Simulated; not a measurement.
# How the atoms sit in ScBi

ScBi (space group Fm3̄m, No. 225), with a = 5.940 Å. This is the relaxed structure, by PBEsol.

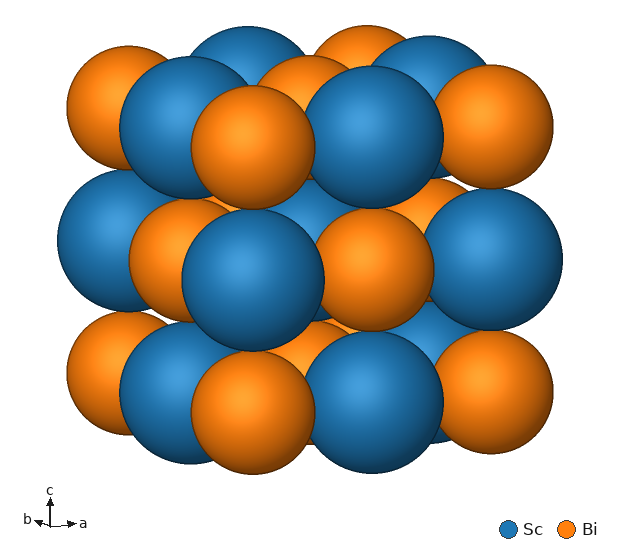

Balls are drawn so that nearest neighbours touch.

Around each Sc lie six Bi, at the corners of a regular octahedron, 2.97 Å away. Around each Bi lie six Sc, at the corners of a regular octahedron, 2.97 Å away.

With 4 formula units in a cell of 209.6 Å³ the density is 8.05 g/cm³. The structure is taken as given: this run doesn't tell whether it is the form that the compound takes at room conditions.

The run (cell relaxation, PBEsol, ScBi, 2 atoms, k-mesh 11×11×11, cutoff 420 eV) took 12 s on 1 thread of Arm Neoverse V2, shared host.
